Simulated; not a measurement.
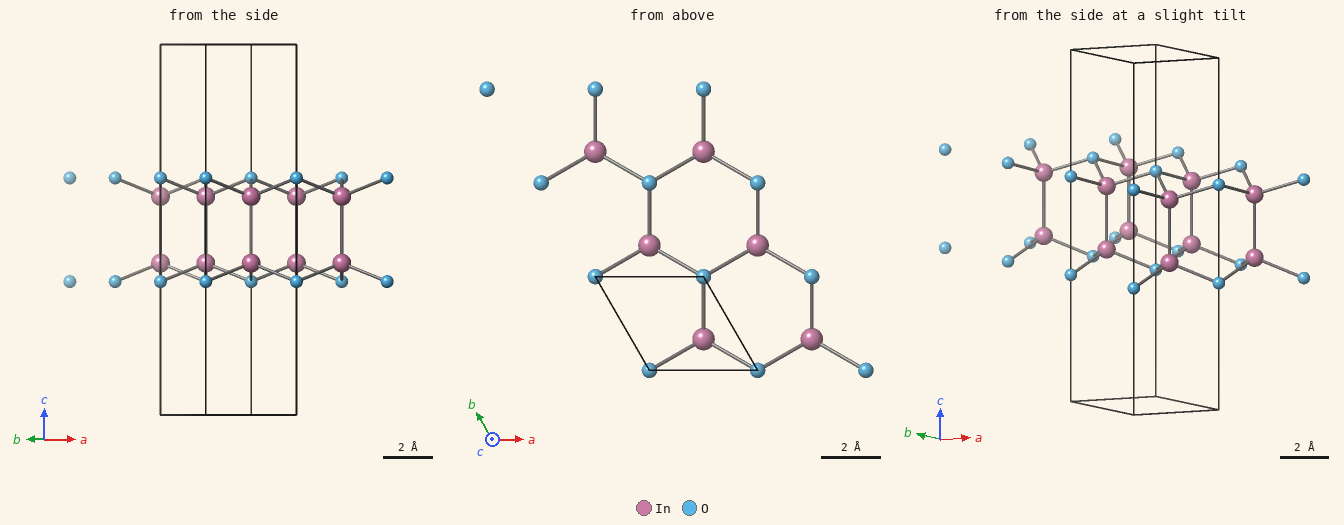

A ball-and-stick picture of a periodic slab, seen from the side, from above and from the side at a slight tilt. The surface normal points up in side views; the box is the simulation cell. 2×3 cells are drawn in the plane, with atoms at the edges repeated.

The cell holds 2 In, 2 O.

Question: Which elements lie outermost on each side?

Answer: The top face ends in O, the bottom face in O. The two faces are alike.

Question: How far does the slab extend along the normal?

Answer: About 4.3 Å from the lowest to the highest atom, with about 11 Å of vacuum to the next image.

Question: What layers make up the slab, from top to bottom?

Answer: Four planes: O / In / In / O.

Question: How are the atoms coordinated and connected?

Answer: Each In atom has three O and one In in a distorted tetrahedral arrangement (about 2.3 Å to O, 2.7 Å to In) around it. Around each O lie three In in a trigonal pyramidal arrangement at about 2.3 Å. The bonds build InO layers parallel to the surface.

Provenance: a structure listed in the Materials Project. The cell was then strained or its atoms displaced on purpose. The program was used for an electronic-structure calculation on it.

At this level of theory the run's own cell isn't at rest (stretched, at -4 GPa and forces up to 1.4 eV/Å), so its distances can differ from those at equilibrium, the more so the softer the solid.

Timing: the PBE single point behind this (4 atoms in its input) took 8.1 s of wall time on one thread of Intel Xeon Platinum 8488C (Sapphire Rapids), with a peak memory of 0.46 GiB. Launch command: `dft run input.yaml --threads 1 --pin off --max-ram 2560MiB --backend cpu --events-out ev --progress --plain --runs-dir out`. The host was shared, so the time is rough. The program was a development build.
